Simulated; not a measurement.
# Run report: HfNH₃Br₂O, molecular dynamics (part 1 of 2)

The run: molecular dynamics of HfNH₃Br₂O, SMILES [NH2][Hf]([OH])([Br])[Br]. Method and program: RKS r2SCAN-d3bj/def2-SVP.

The geometry comes from this level: PBE0-D4/def2-TZVP. Figures and captions count atoms from 1; the log counts them from 0 in places.

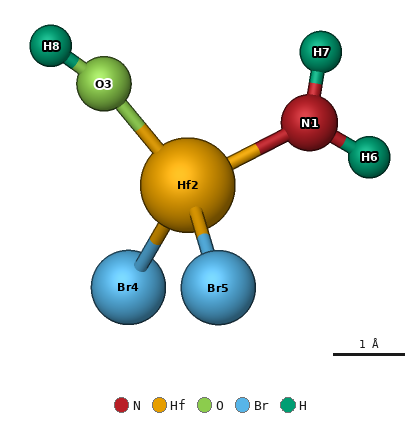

**Figure 1.** The structure as given in the input (ball-and-stick view, seen at a tilt; atoms are numbered from 1 in the order of the input). Sticks mark near contacts.

## Input file
```yaml
crystal:
  periodic: [false, false, false]
  atoms:
    - {symbol: N, position_ang: [-0.973069, 0.818064, 0.826251]}
    - {symbol: Hf, position_ang: [0.218969, -0.058388, -0.525651]}
    - {symbol: O, position_ang: [1.106164, -1.434158, 0.424540]}
    - {symbol: Br, position_ang: [-1.191016, -0.962064, -2.406261]}
    - {symbol: Br, position_ang: [1.826269, 1.650972, -1.439983]}
    - {symbol: H, position_ang: [-1.589025, 1.598318, 0.640364]}
    - {symbol: H, position_ang: [-1.055890, 0.554002, 1.797729]}
    - {symbol: H, position_ang: [1.657586, -2.166747, 0.683020]}
basis:
  gaussian: {orbitals: def2-SVP}
hamiltonian: {xc: {name: r2SCAN}, dispersion: d3bj}
md: {timestep: 0.5 fs, n_steps: 20, ensemble: nvt_nose_hoover, temperature: 700, initial_velocities: maxwell_boltzmann, seed: 50}
```

Launch command:
```bash
dft run in.yaml --threads 4 --pin off --events-out ev --progress --plain --max-ram 10444MiB
```

## The program's output
```
Warning: the engine holds no damping parameters fitted to this dispersion correction and functional, so the run takes those fitted to r2scan beside the three-body term, which d3bj leaves out (hamiltonian.dispersion, under Limitations)
Functional definition: r2SCAN
  name "r2SCAN"
  cite "Furness, Kaplan, Ning, Perdew & Sun, J. Phys. Chem. Lett. 11, 8208 (2020) doi:10.1021/acs.jpclett.0c02405"
  cite "Furness, Kaplan, Ning, Perdew & Sun, J. Phys. Chem. Lett. 11, 9248 (2020) doi:10.1021/acs.jpclett.0c03077"
  parent r2scan
  parameter k0 = 0.174
  parameter k1 = 0.065
  parameter a1 = 4.9479
  exchange = r2scan_x(k0 = k0, k1 = k1, a1 = a1)
  correlation = r2scan_c
1493 factors; their error is unknown
mean field evaluation 1: about -144958.8905 eV, gradient 8.1e1 eV
mean field evaluation 2: about -144852.1502 eV, gradient 2.2e2 eV
mean field evaluation 4: about -144970.4009 eV, gradient 2.1e1 eV
mean field evaluation 8: about -144971.6123 eV, gradient 2.2e-1 eV
mean field evaluation 16: about -144971.4421 eV, gradient 1.3e-3 eV
mean field -144971.44214986 eV, -5327.6022338347 hartree, gradient 9.7e-6 eV, S^2 0.000000; 0 other end points of the search recorded, 0 dependent functions left out
the calculation of the forces begins
reference -144971.44217620 eV, -5327.6022348026 hartree; 50, 50 occupied and 89, 89 virtual orbitals, 1493 factors
md step     0: t =     0.00 fs  T =   700.0 K  F+E_penalty+E_count = -144971.50456144 eV  E_kin = 0.542892 eV  conserved = -144970.96166944 eV  (30 SCF iters)
these checks for a lower state are left out or cut short: starts, cluster_reference, orbital_swaps, neighbouring_geometries, increment
1493 factors; their error is unknown
mean field -144971.42661757 eV, -5327.6016630334 hartree, gradient 1.3e-5 eV, S^2 0.000000; 0 other end points of the search recorded, 0 dependent functions left out
[... from here on the field's lines of each further geometry are left out, up to the last ...]
md step     1: t =     0.50 fs  T =   680.9 K  F+E_penalty+E_count = -144971.48900636 eV  E_kin = 0.528044 eV  conserved = -144970.96096248 eV  (32 SCF iters)
md step     2: t =     1.00 fs  T =   616.2 K  F+E_penalty+E_count = -144971.43717035 eV  E_kin = 0.477934 eV  conserved = -144970.95923773 eV  (32 SCF iters)
md step     3: t =     1.50 fs  T =   538.2 K  F+E_penalty+E_count = -144971.37492679 eV  E_kin = 0.417415 eV  conserved = -144970.95751656 eV  (31 SCF iters)
md step     4: t =     2.00 fs  T =   479.3 K  F+E_penalty+E_count = -144971.32844591 eV  E_kin = 0.371758 eV  conserved = -144970.95670043 eV  (32 SCF iters)
md step     5: t =     2.50 fs  T =   456.1 K  F+E_penalty+E_count = -144971.31060079 eV  E_kin = 0.353694 eV  conserved = -144970.95693128 eV  (32 SCF iters)
md step     6: t =     3.00 fs  T =   465.2 K  F+E_penalty+E_count = -144971.31841214 eV  E_kin = 0.360790 eV  conserved = -144970.95766593 eV  (32 SCF iters)
md step     7: t =     3.50 fs  T =   493.0 K  F+E_penalty+E_count = -144971.34060571 eV  E_kin = 0.382320 eV  conserved = -144970.95835504 eV  (32 SCF iters)
md step     8: t =     4.00 fs  T =   524.9 K  F+E_penalty+E_count = -144971.36588050 eV  E_kin = 0.407125 eV  conserved = -144970.95885734 eV  (32 SCF iters)
md step     9: t =     4.50 fs  T =   549.9 K  F+E_penalty+E_count = -144971.38564555 eV  E_kin = 0.426495 eV  conserved = -144970.95929269 eV  (32 SCF iters)
md step    10: t =     5.00 fs  T =   558.8 K  F+E_penalty+E_count = -144971.39287640 eV  E_kin = 0.433364 eV  conserved = -144970.95970033 eV  (32 SCF iters)
md step    11: t =     5.50 fs  T =   544.4 K  F+E_penalty+E_count = -144971.38187611 eV  E_kin = 0.422250 eV  conserved = -144970.95986385 eV  (32 SCF iters)
md step    12: t =     6.00 fs  T =   505.9 K  F+E_penalty+E_count = -144971.35149896 eV  E_kin = 0.392363 eV  conserved = -144970.95942650 eV  (32 SCF iters)
md step    13: t =     6.50 fs  T =   453.9 K  F+E_penalty+E_count = -144971.30998753 eV  E_kin = 0.352034 eV  conserved = -144970.95829673 eV  (32 SCF iters)
md step    14: t =     7.00 fs  T =   411.1 K  F+E_penalty+E_count = -144971.27547311 eV  E_kin = 0.318816 eV  conserved = -144970.95705439 eV  (32 SCF iters)
md step    15: t =     7.50 fs  T =   400.5 K  F+E_penalty+E_count = -144971.26684023 eV  E_kin = 0.310575 eV  conserved = -144970.95671922 eV  (32 SCF iters)
md step    16: t =     8.00 fs  T =   427.8 K  F+E_penalty+E_count = -144971.28898251 eV  E_kin = 0.331751 eV  conserved = -144970.95775056 eV  (32 SCF iters)
md step    17: t =     8.50 fs  T =   474.2 K  F+E_penalty+E_count = -144971.32659454 eV  E_kin = 0.367800 eV  conserved = -144970.95939066 eV  (32 SCF iters)
md step    18: t =     9.00 fs  T =   510.0 K  F+E_penalty+E_count = -144971.35521625 eV  E_kin = 0.395541 eV  conserved = -144970.96036139 eV  (52 SCF iters)
md step    19: t =     9.50 fs  T =   516.2 K  F+E_penalty+E_count = -144971.35967473 eV  E_kin = 0.400340 eV  conserved = -144970.96012165 eV  (32 SCF iters)
the calculation of the forces begins
reference -144971.27982413 eV, -5327.5962684738 hartree; 50, 50 occupied and 89, 89 virtual orbitals, 1493 factors
1493 factors; their error is unknown
mean field evaluation 192: about -144971.2798 eV, gradient 1.2e-5 eV
mean field -144971.27979788 eV, -5327.5962675094 hartree, gradient 1.2e-5 eV, S^2 0.000000; 1 other end points of the search recorded, 0 dependent functions left out
the calculation of the forces begins
reference -144971.27982413 eV, -5327.5962684738 hartree; 50, 50 occupied and 89, 89 virtual orbitals, 1493 factors
md step    20: t =    10.00 fs  T =   495.0 K  F+E_penalty+E_count = -144971.34222367 eV  E_kin = 0.383881 eV  conserved = -144970.95923349 eV  (52 SCF iters)
```

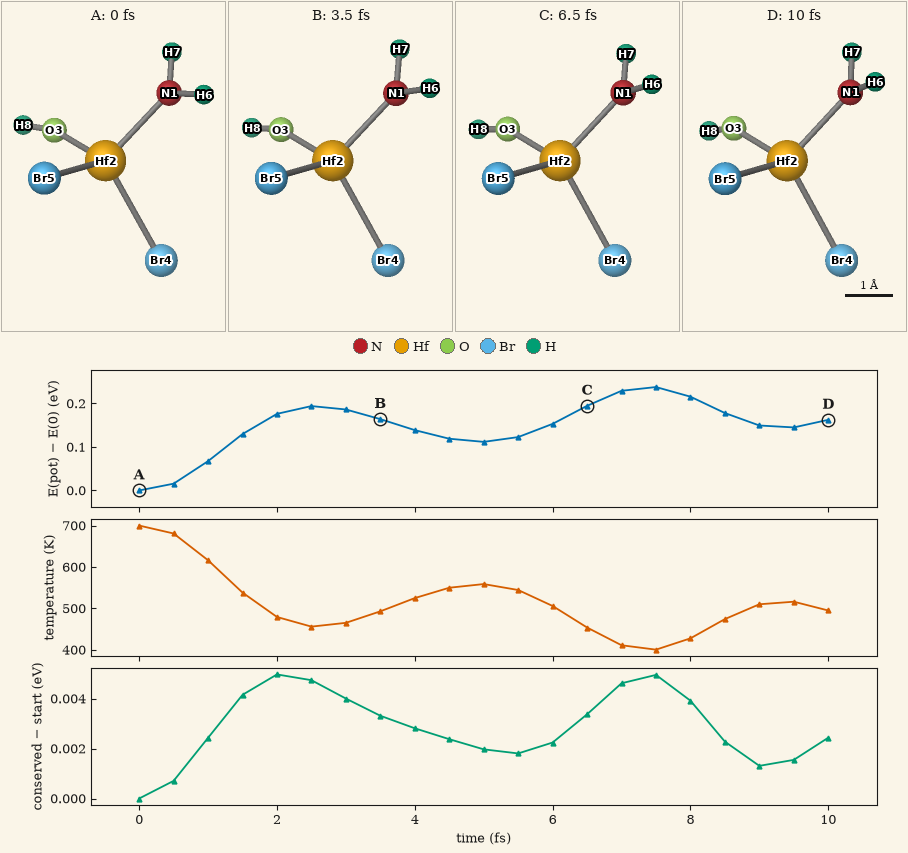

**Figure 2.** Frames of the molecular dynamics (ball-and-stick, seen at a tilt) above the curves, on which the letters mark them. The trajectory kept here has 21 frames over 10 fs. The temperature starts at 700 K, ranges from 400 to 700 K and averages 482 K over the second half. The potential energy ends 0.162 eV above its first value. The conserved quantity stays within 0.005 eV. After an unweighted best fit of the last frame on the first, the root-mean-square displacement is 0.13 Å, and H6 has moved furthest (0.25 Å).

```
Total energy: -144971.34224991 eV, -5327.5985625792 hartree
Atom 0 at    -0.967985     0.847279     0.832597 Å, force     0.061022    -0.243136     1.007866 eV/Å
Atom 1 at     0.202613    -0.080344    -0.519793 Å, force    -0.046010     1.856827    -0.583995 eV/Å
Atom 2 at     1.153602    -1.366082     0.449303 Å, force    -0.678524     1.211972     0.145343 eV/Å
Atom 3 at    -1.173765    -0.943597    -2.410011 Å, force    -0.260584    -0.261812    -0.304862 eV/Å
Atom 4 at     1.833185     1.661283    -1.456789 Å, force    -0.290995    -0.314530     0.166058 eV/Å
Atom 5 at    -1.339524     1.797110     0.856696 Å, force    -0.080389    -0.023135    -0.257193 eV/Å
Atom 6 at    -1.040141     0.494521     1.807123 Å, force     0.052701     0.159465    -0.672865 eV/Å
Atom 7 at     1.549197    -2.185971     0.568308 Å, force     1.242780    -2.385650     0.499647 eV/Å
Dipole moment:    -0.068588    -0.329870     0.726121 e Å
```

## Trajectory as extended XYZ (Å, eV, eV/Å), 21 frames, from step=0 to step=20
```
8
Properties=species:S:1:pos:R:3:forces:R:3 step=0 time_fs=0.0 energy=-144971.50456 temperature=700.0
N    -0.9731    0.8181    0.8263    0.2094  -0.1640  -0.2103
Hf    0.2190   -0.0584   -0.5257   -0.0556   0.1602  -0.2594
O     1.1062   -1.4342    0.4245   -0.0307   0.0112   0.0651
Br   -1.1910   -0.9621   -2.4063   -0.0694  -0.0395  -0.0718
Br    1.8263    1.6510   -1.4400    0.0673   0.0790  -0.0281
H    -1.5890    1.5983    0.6404   -0.2648   0.3200  -0.0382
H    -1.0559    0.5540    1.7977   -0.0699  -0.0699   0.4071
H     1.6576   -2.1667    0.6830    0.2137  -0.2970   0.1357
8
Properties=species:S:1:pos:R:3:forces:R:3 step=1 time_fs=0.5 energy=-144971.48901 temperature=680.9
N    -0.9716    0.8186    0.8245   -0.2663   0.0607   0.7220
Hf    0.2182   -0.0596   -0.5253   -0.0503   0.2577  -0.3113
O     1.1084   -1.4302    0.4254   -0.5400   0.6842  -0.1598
Br   -1.1901   -0.9611   -2.4064   -0.0789  -0.0523  -0.0853
Br    1.8266    1.6515   -1.4408    0.0491   0.0573  -0.0184
H    -1.5860    1.6207    0.6553    0.0905  -0.1314   0.0233
H    -1.0592    0.5498    1.8186    0.0374   0.1652  -0.5657
H     1.6441   -2.1583    0.6719    0.7586  -1.0414   0.3951
8
Properties=species:S:1:pos:R:3:forces:R:3 step=2 time_fs=1.0 energy=-144971.43717 temperature=616.2
N    -0.9702    0.8192    0.8228   -0.6939   0.3177   1.4897
Hf    0.2174   -0.0608   -0.5249   -0.0458   0.3569  -0.3633
O     1.1106   -1.4262    0.4263   -0.9561   1.2611  -0.3309
Br   -1.1892   -0.9601   -2.4065   -0.0887  -0.0652  -0.0989
Br    1.8270    1.6520   -1.4417    0.0312   0.0360  -0.0088
H    -1.5828    1.6428    0.6704    0.4110  -0.5631   0.0594
H    -1.0625    0.5461    1.8381    0.1311   0.3478  -1.3493
H     1.6325   -2.1524    0.6617    1.2113  -1.6911   0.6021
8
Properties=species:S:1:pos:R:3:forces:R:3 step=3 time_fs=1.5 energy=-144971.37493 temperature=538.2
N    -0.9689    0.8198    0.8214   -1.0419   0.5707   2.0737
Hf    0.2166   -0.0620   -0.5246   -0.0444   0.4597  -0.4161
O     1.1126   -1.4220    0.4272   -1.1671   1.5755  -0.3988
Br   -1.1883   -0.9592   -2.4067   -0.0989  -0.0783  -0.1128
Br    1.8274    1.6526   -1.4425    0.0137   0.0151   0.0005
H    -1.5786    1.6636    0.6855    0.6702  -0.9341   0.0656
H    -1.0654    0.5431    1.8543    0.2079   0.4721  -1.9209
H     1.6238   -2.1505    0.6530    1.4605  -2.0807   0.7088
8
Properties=species:S:1:pos:R:3:forces:R:3 step=4 time_fs=2.0 energy=-144971.32845 temperature=479.3
N    -0.9678    0.8205    0.8203   -1.2957   0.7909   2.4803
Hf    0.2157   -0.0632   -0.5242   -0.0475   0.5675  -0.4695
O     1.1145   -1.4176    0.4279   -1.1043   1.5075  -0.3378
Br   -1.1874   -0.9582   -2.4068   -0.1095  -0.0914  -0.1269
Br    1.8277    1.6531   -1.4434   -0.0032  -0.0053   0.0097
H    -1.5728    1.6821    0.7009    0.8553  -1.2194   0.0431
H    -1.0679    0.5413    1.8660    0.2671   0.5408  -2.2892
H     1.6186   -2.1536    0.6460    1.4376  -2.0907   0.6902
8
Properties=species:S:1:pos:R:3:forces:R:3 step=5 time_fs=2.5 energy=-144971.31060 temperature=456.1
N    -0.9669    0.8213    0.8197   -1.4507   0.9592   2.7214
Hf    0.2149   -0.0644   -0.5239   -0.0561   0.6803  -0.5228
O     1.1162   -1.4129    0.4286   -0.7816   1.0504  -0.1615
Br   -1.1865   -0.9573   -2.4070   -0.1203  -0.1047  -0.1413
Br    1.8281    1.6537   -1.4442   -0.0197  -0.0251   0.0188
H    -1.5649    1.6977    0.7163    0.9628  -1.4053  -0.0035
H    -1.0697    0.5408    1.8722    0.3089   0.5587  -2.4711
H     1.6168   -2.1617    0.6406    1.1566  -1.7134   0.5600
```

Run time: the run behind this (8 atoms in its input) took 56 s on 4 threads of Intel Xeon Platinum 8488C. The host was shared, and the program was a development build.
